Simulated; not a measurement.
# Structure of Mg

Magnesium (Mg), hexagonal, space group P6₃/mmc (No. 194), with a = 3.184 Å and c = 5.154 Å. This is the relaxed structure, by r²SCAN.

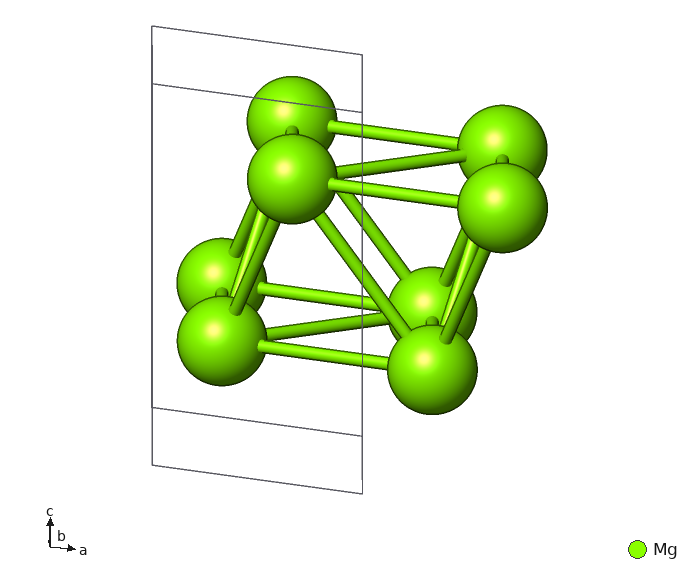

Thin lines mark the conventional cell.

Around each Mg lie twelve Mg, at the corners of an anticuboctahedron, 3.17–3.18 Å away.

The conventional cell holds 2 formula units in 45.2 Å³, which makes a density of 1.78 g/cm³.

Run time: 19 s on 8 threads of Arm Neoverse N1, shared host (cell relaxation, r2SCAN, Mg, 2 atoms, k-mesh 18×18×10, cutoff 500 eV).
